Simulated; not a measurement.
# TiC: what the fields show

Input

```
crystal:
  lattice:
    - [0.0, 2.164, 2.19646]
    - [2.164, 0.0, 2.19646]
    - [2.164, 2.164, 0.0]
  atoms:
    - { symbol: Ti, position: [0.0, 0.0, 0.0] }
    - { symbol: C, position: [0.5, 0.5, 0.5] }
basis:
  ecutwfc: 420
kpoints:
  mp_grid: { grid: [18, 18, 18] }
hamiltonian:
  xc: pbesol
scf:
  occupations: { method: gaussian, width: 0.15 }
output:
  forces: true
  stress: true
  eigenvalues: true
  write_density: true
  write_potential: true
  elf: true
  volumetric_format: npy
```

Run with:

```sh
dft run input.yaml --threads 1 --pin off --max-ram 2560MiB --backend cpu --events-out ev --progress --plain --runs-dir out
```

Below, planes, directions and counts refer to the conventional cell (a = 3.06 Å, b = 3.06 Å, c = 4.39 Å, α = 90.00°, β = 90.00°, γ = 90.00°).

Space group I4/mmm; changed on purpose from its base cell (strain +0.000 along x and y, +0.015 along z, atoms carried along); computed pressure about −10 GPa in this cell; computed without spin polarisation.

These are results of DFT PBEsol, scalar-relativistic, plane waves, PAW, not measurements.

The density is the valence pseudo-density of a PAW calculation; it isn't the true density close to the nuclei.

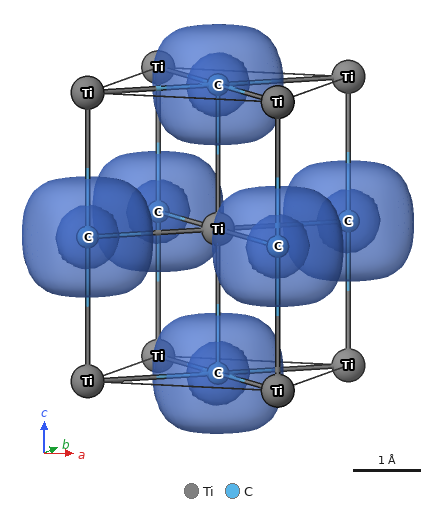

Figure 1. Isosurface of the ELF at 0.65 (blue), seen slightly off an axis. Only the valence region is drawn (cores and ρ < 0.01 e/Å³ removed). Sticks mark near contacts.

Question: Describe the localisation domains.

Answer: At this value the surface marks out two regions wrapped around C (the valence shell of each), counted in one cell of 4 atoms. Any copies at cell faces, edges or corners count once. Profiles from the grid: Ti–C (2.16 Å): the ELF peaks at about 0.80 in the valence shell of C, 0.7 Å from its nucleus, and is about 0.30 at the midpoint.

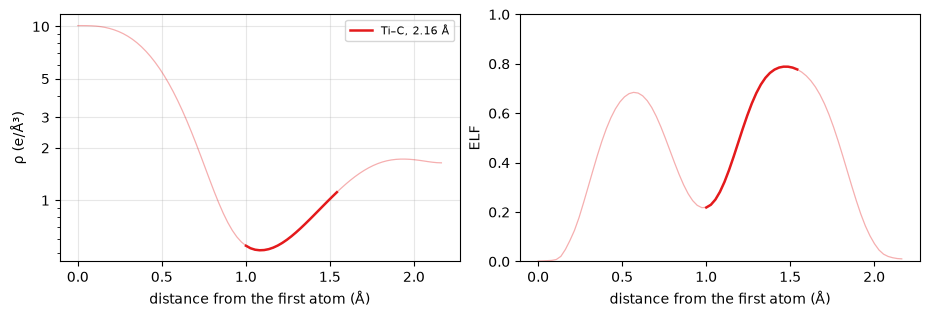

Figure 2. Valence pseudo-density and ELF along straight lines between neighbouring atoms. Thin, pale parts lie inside the atomic spheres.

Question: What can be read from the curves?

Answer: Ti–C (2.16 Å): ρ at the midpoint is about 0.52 e/Å³; the ELF peaks at about 0.80 in the valence shell of C, 0.7 Å from its nucleus, and is about 0.30 at the midpoint.

Question: Does the calculation give a band gap?

Answer: It is metallic or semimetallic at this level of theory: no gap opens.

Timing: the PBEsol single point behind this (2 atoms in its input) took 20 s of wall time on one thread of Intel Xeon at 2.5 GHz (Skylake/Cascade Lake), with a peak memory of 0.43 GiB. The host was shared, and the program was a development build.
